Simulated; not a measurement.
# CH8BNSi: one molecule under many settings, part 2 of 2

Gaussian basis; the settings change from run to run.

## Step 7: wB97/def2-mTZVP

Set apart from the defaults: charge +1, multiplicity 2, finite nuclei, relativity set to scalar.

File in.yaml:

```yaml
crystal:
  periodic: [false, false, false]
  atoms:
    - {symbol: B, position_ang: [-1.975172, 0.710161, 0.637604]}
    - {symbol: C, position_ang: [-0.774263, 0.296206, -0.241155]}
    - {symbol: N, position_ang: [0.448339, -0.095918, 0.416934]}
    - {symbol: Si, position_ang: [1.856084, -0.644130, -0.390345]}
    - {symbol: H, position_ang: [-2.971536, 1.099405, 0.102467]}
    - {symbol: H, position_ang: [-1.944642, 0.619679, 1.833398]}
    - {symbol: H, position_ang: [-0.596402, 1.105909, -0.969051]}
    - {symbol: H, position_ang: [-1.196499, -0.512470, -0.877437]}
    - {symbol: H, position_ang: [0.363395, -0.225765, 1.410589]}
    - {symbol: H, position_ang: [2.888498, -0.898330, 0.647296]}
    - {symbol: H, position_ang: [1.641676, -1.894027, -1.180472]}
    - {symbol: H, position_ang: [2.337423, 0.384080, -1.355730]}
basis:
  gaussian: {orbitals: def2-mTZVP, nuclear_model: gaussian}
total_charge: 1
magnetization: {spin_polarized: true, initial_magnetization: 1}
hamiltonian: {xc: {name: wB97}, pseudopotentials: {relativity: scalar}}
output: {forces: true}
```

Launch:

```bash
$ dft run in.yaml --threads 2 --pin off --events-out ev --progress --plain --max-ram 4352MiB
```

Output (excerpt; [...] marks lines left out):

```text
Functional definition: wB97
  name "wB97"
  cite "Chai & Head-Gordon, J. Chem. Phys. 128, 084106 (2008) doi:10.1063/1.2834918"
  cite "Becke, J. Chem. Phys. 107, 8554 (1997) doi:10.1063/1.475007"
[...]
  # The coefficients of nought are those of the uniform gas.
[...]
      + integral(e_c_pw_opposite_spin*poly(b97_u_opposite, 1, cos1, cos2, cos3, cos4))
1062 factors; their error is unknown
398 factors; integrals over basis functions are off by at most 2.1e-5 eV
[...]
mean field -11217.87619396 eV, -412.2493463784 hartree, gradient 5.1e-5 eV, S^2 0.756715; 0 other end points of the search recorded, 0 dependent functions left out
[...]
reference -11217.87618117 eV, -412.2493459085 hartree; 20, 19 occupied and 83, 84 virtual orbitals, 1062 factors
Total energy: -11217.87618117 eV, -412.2493459085 hartree
Relativity: scalar
[...]
Atom 2 at     0.448339    -0.095918     0.416934 Å, force    -2.481092     0.259248    -0.169892 eV/Å
Atom 3 at     1.856084    -0.644130    -0.390345 Å, force     4.053849    -1.064343    -1.702574 eV/Å
Atom 4 at    -2.971536     1.099405     0.102467 Å, force     0.263626    -0.089953    -0.018503 eV/Å
Atom 5 at    -1.944642     0.619679     1.833398 Å, force     0.121939    -0.015558    -0.150920 eV/Å
Atom 6 at    -0.596402     1.105909    -0.969051 Å, force     0.410312    -0.253231    -0.107309 eV/Å
Atom 7 at    -1.196499    -0.512470    -0.877437 Å, force     0.560875    -0.124283     0.007393 eV/Å
Atom 8 at     0.363395    -0.225765     1.410589 Å, force    -0.129152     0.068451     0.903317 eV/Å
Atom 9 at     2.888498    -0.898330     0.647296 Å, force    -0.436019     0.131856    -0.025452 eV/Å
Atom 10 at     1.641676    -1.894027    -1.180472 Å, force    -0.586874     0.257384     0.343559 eV/Å
Atom 11 at     2.337423     0.384080    -1.355730 Å, force    -0.482716     0.059212     0.304558 eV/Å
Dipole moment:    -0.121951    -0.027620     0.090984 e Å
```

Run time: 5 s. Hardware: 2 threads of Intel Xeon 6975P-C, shared host.

Largest force 4.524 eV/Å, ⟨S²⟩ 0.757.

## Step 8: B3LYP5/STO-3G

This run has relativity set to scalar.

Edit in.yaml of step 7 so:

```diff
@@ -16,6 +16,3 @@
 basis:
-  gaussian: {orbitals: def2-mTZVP, nuclear_model: gaussian}
-total_charge: 1
-magnetization: {spin_polarized: true, initial_magnetization: 1}
-hamiltonian: {xc: {name: wB97}, pseudopotentials: {relativity: scalar}}
-output: {forces: true}
+  gaussian: {orbitals: STO-3G}
+hamiltonian: {xc: {name: B3LYP5}, pseudopotentials: {relativity: scalar}}
```

The command is unchanged.

Output (excerpt; [...] marks lines left out):

```text
Functional definition: B3LYP5
  name "B3LYP5"
  cite "Stephens, Devlin, Chabalowski & Frisch, J. Phys. Chem. 98, 11623 (1994) doi:10.1021/j100096a001"
  cite "Becke, Phys. Rev. A 38, 3098 (1988) doi:10.1103/PhysRevA.38.3098"
  cite "Lee, Yang & Parr, Phys. Rev. B 37, 785 (1988) doi:10.1103/PhysRevB.37.785"
  cite "Vosko, Wilk & Nusair, Can. J. Phys. 58, 1200 (1980) doi:10.1139/p80-159"
[...]
410 factors; integrals over basis functions are off by at most 8.9e-5 eV
[...]
mean field -11087.89006576 eV, -407.4724442747 hartree, gradient 2.8e-5 eV, S^2 0.000000; 0 other end points of the search recorded, 0 dependent functions left out
reference -11087.89025750 eV, -407.4724513213 hartree; 20, 20 occupied and 12, 12 virtual orbitals, 410 factors
Total energy: -11087.89025750 eV, -407.4724513213 hartree
Relativity: scalar
```

Wall time 0.4 s (2 threads of Intel Xeon 6975P-C, shared host).

## Step 9: HSE06/cc-pVTZ-DK

Set apart from the defaults: atoms shaken by 0.15 Å, D3(BJ) dispersion.

File in.yaml:

```yaml
crystal:
  periodic: [false, false, false]
  atoms:
    - {symbol: B, position_ang: [-2.002979, 0.431158, 0.706503]}
    - {symbol: C, position_ang: [-0.505719, 0.260415, -0.349661]}
    - {symbol: N, position_ang: [0.424216, -0.256289, 0.482477]}
    - {symbol: Si, position_ang: [1.886199, -0.639320, -0.235514]}
    - {symbol: H, position_ang: [-3.090515, 1.066340, -0.162347]}
    - {symbol: H, position_ang: [-2.115526, 0.667291, 1.693514]}
    - {symbol: H, position_ang: [-0.547161, 0.987718, -0.740834]}
    - {symbol: H, position_ang: [-0.975256, -0.481497, -0.859449]}
    - {symbol: H, position_ang: [0.398463, -0.273790, 1.480430]}
    - {symbol: H, position_ang: [2.900642, -0.991817, 0.999266]}
    - {symbol: H, position_ang: [1.543565, -1.836870, -1.288609]}
    - {symbol: H, position_ang: [2.337363, 0.524537, -1.346662]}
basis:
  gaussian: {orbitals: cc-pVTZ-DK}
hamiltonian: {xc: {name: HSE06}, dispersion: d3bj}
output: {forces: true}
```

Launched as before.

Output (excerpt; [...] marks lines left out):

```text
Functional definition: HSE06
  name "HSE06"
  cite "Heyd, Scuseria & Ernzerhof, J. Chem. Phys. 118, 8207 (2003) doi:10.1063/1.1564060"
  cite "Krukau, Vydrov, Izmaylov & Scuseria, J. Chem. Phys. 125, 224106 (2006) doi:10.1063/1.2404663"
  cite "Heyd & Scuseria, J. Chem. Phys. 120, 7274 (2004) doi:10.1063/1.1668634"
  cite "Ernzerhof & Perdew, J. Chem. Phys. 109, 3313 (1998) doi:10.1063/1.476928"
  cite "Perdew, Burke & Ernzerhof, Phys. Rev. Lett. 77, 3865 (1996) doi:10.1103/PhysRevLett.77.3865"
  parent pbe
[...]
  # The whole range is PBE's own exchange, as in plane waves. The composition of these papers is wPBEh.
[...]
1330 factors; their error is unknown
120 factors; integrals over basis functions are off by at most 7.0e-7 eV
[...]
Atom 2 at     0.424216    -0.256289     0.482477 Å, force     3.689710    -0.469421     1.607908 eV/Å
Atom 3 at     1.886199    -0.639320    -0.235514 Å, force     2.042187    -0.904930    -1.884870 eV/Å
Atom 4 at    -3.090515     1.066340    -0.162347 Å, force     2.099010    -1.864237     1.949542 eV/Å
Atom 5 at    -2.115526     0.667291     1.693514 Å, force    -0.465609     0.416810     6.539258 eV/Å
Atom 6 at    -0.547161     0.987718    -0.740834 Å, force     0.317980    17.874598    -9.377588 eV/Å
Atom 7 at    -0.975256    -0.481497    -0.859449 Å, force    -1.066775    -2.406976    -2.717243 eV/Å
Atom 8 at     0.398463    -0.273790     1.480430 Å, force    -0.542839     0.494722     0.176611 eV/Å
Atom 9 at     2.900642    -0.991817     0.999266 Å, force    -0.932803     0.363367    -1.680482 eV/Å
Atom 10 at     1.543565    -1.836870    -1.288609 Å, force     0.728384     0.977775     1.221727 eV/Å
Atom 11 at     2.337363     0.524537    -1.346662 Å, force    -0.248037    -1.246628     1.663535 eV/Å
Dipole moment:    -0.109592    -0.014815     0.353829 e Å
```

It took 3.7 s on 2 threads of Intel Xeon 6975P-C, shared host; peak memory 0.65 GiB.

Largest force 21.204 eV/Å, dipole 1.78 D.

## Step 10: HSE06/def2-SVP

Options: atoms shaken by 0.03 Å, D3(BJ) with three-body dispersion.

File in.yaml:

```yaml
crystal:
  periodic: [false, false, false]
  atoms:
    - {symbol: B, position_ang: [-1.963946, 0.728376, 0.657444]}
    - {symbol: C, position_ang: [-0.810488, 0.276000, -0.316547]}
    - {symbol: N, position_ang: [0.463328, -0.074109, 0.430277]}
    - {symbol: Si, position_ang: [1.856076, -0.620385, -0.393035]}
    - {symbol: H, position_ang: [-2.959173, 1.102493, 0.094802]}
    - {symbol: H, position_ang: [-1.891087, 0.633540, 1.831928]}
    - {symbol: H, position_ang: [-0.656562, 1.197613, -0.971081]}
    - {symbol: H, position_ang: [-1.193088, -0.499105, -0.860549]}
    - {symbol: H, position_ang: [0.387634, -0.196469, 1.433176]}
    - {symbol: H, position_ang: [2.931068, -0.878432, 0.643858]}
    - {symbol: H, position_ang: [1.616355, -1.913226, -1.162330]}
    - {symbol: H, position_ang: [2.277202, 0.410447, -1.380007]}
basis:
  gaussian: {orbitals: def2-SVP}
hamiltonian: {xc: {name: HSE06}, dispersion: d3bjatm}
output: {forces: true}
```

The command is unchanged.

Output (excerpt; [...] marks lines left out):

```text
Functional definition: HSE06
  name "HSE06"
  cite "Heyd, Scuseria & Ernzerhof, J. Chem. Phys. 118, 8207 (2003) doi:10.1063/1.1564060"
  cite "Krukau, Vydrov, Izmaylov & Scuseria, J. Chem. Phys. 125, 224106 (2006) doi:10.1063/1.2404663"
  cite "Heyd & Scuseria, J. Chem. Phys. 120, 7274 (2004) doi:10.1063/1.1668634"
  cite "Ernzerhof & Perdew, J. Chem. Phys. 109, 3313 (1998) doi:10.1063/1.476928"
  cite "Perdew, Burke & Ernzerhof, Phys. Rev. Lett. 77, 3865 (1996) doi:10.1103/PhysRevLett.77.3865"
  parent pbe
[...]
  # The whole range is PBE's own exchange, as in plane waves. The composition of these papers is wPBEh.
[...]
1014 factors; integrals over basis functions are off by at most 1.2e-3 eV
97 factors; integrals over basis functions are off by at most 5.6e-7 eV
[...]
Atom 2 at     0.463328    -0.074109     0.430277 Å, force    -1.564228     0.421273    -1.030235 eV/Å
Atom 3 at     1.856076    -0.620385    -0.393035 Å, force     0.375811    -0.621638     0.016756 eV/Å
Atom 4 at    -2.959173     1.102493     0.094802 Å, force    -0.282345     0.149379     0.185900 eV/Å
Atom 5 at    -1.891087     0.633540     1.831928 Å, force     0.035397     0.082308     0.720865 eV/Å
Atom 6 at    -0.656562     1.197613    -0.971081 Å, force    -0.032160    -0.977042     0.229803 eV/Å
Atom 7 at    -1.193088    -0.499105    -0.860549 Å, force    -1.132975    -2.613047    -2.265839 eV/Å
Atom 8 at     0.387634    -0.196469     1.433176 Å, force    -0.249969     0.052077    -0.105718 eV/Å
Atom 9 at     2.931068    -0.878432     0.643858 Å, force    -0.206075     0.102454    -0.285188 eV/Å
Atom 10 at     1.616355    -1.913226    -1.162330 Å, force     0.153933     0.271711     0.095131 eV/Å
Atom 11 at     2.277202     0.410447    -1.380007 Å, force     0.181863     0.051394    -0.156721 eV/Å
Dipole moment:    -0.212761     0.044867     0.092036 e Å
```

It took 1.2 s on 2 threads of Intel Xeon 6975P-C, shared host.

Largest force 5.833 eV/Å, dipole 1.13 D.

## Step 11: The runs in one table

```
            level  charge  multiplicity  geometry  functions  energy (eV)   time
    B3LYP/pcseg-2       1             2   relaxed        236   -11204.952    5 s
wB97M-V/6-31++G**       0             1   relaxed        128   -11208.018    5 s
    RPBE/def2-SVP       1             2   relaxed        100   -11213.669  2.9 s
 B2GP-PLYP/STO-3G       0             1    shaken         32   -11056.879  0.3 s
PBE0-DH/def2-SVPD       0             1   relaxed        148   -11197.879    6 s
  wB97/def2-mTZVP       1             2   relaxed        103   -11217.876    5 s
    B3LYP5/STO-3G       0             1   relaxed         32   -11087.890  0.4 s
 HSE06/cc-pVTZ-DK       0             1    shaken        236   -11216.409  3.7 s
   HSE06/def2-SVP       0             1    shaken        100   -11197.602  1.2 s
```

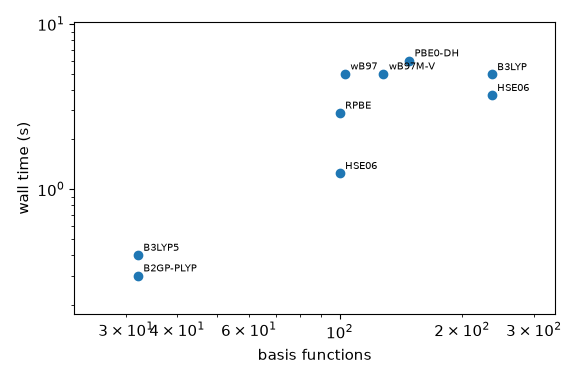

Wall time against the number of basis functions (shared host).

## Step 12: Results

This closing draws on all 2 parts.

```
                                         quantity                    value
                                             runs                        9
                                         quickest  B2GP-PLYP/STO-3G, 0.3 s
                                          slowest   PBE0-DH/def2-SVPD, 6 s
spread of total energies, same state and geometry                 120.1 eV
                  dipole, same state and geometry           0.70 to 0.72 D
```

Run time spans a factor of 20, from B2GP-PLYP/STO-3G to PBE0-DH/def2-SVPD. The jobs differ in tasks and options as well as level. Total energies at one charge and spin differ by 120 eV between levels, so only differences within one level mean anything. Some of these runs are scalar-relativistic and others not, which shifts the totals of all-electron atoms past neon by eV; core potentials, where a basis has them, take the core out of the total altogether. At the PBE0-D4/def2-TZVP geometry and in the same state, runs without warnings or point charges leave forces up to 0.55 eV/Å (wB97M-V/6-31++G**), against 21.2 eV/Å where the atoms were moved.
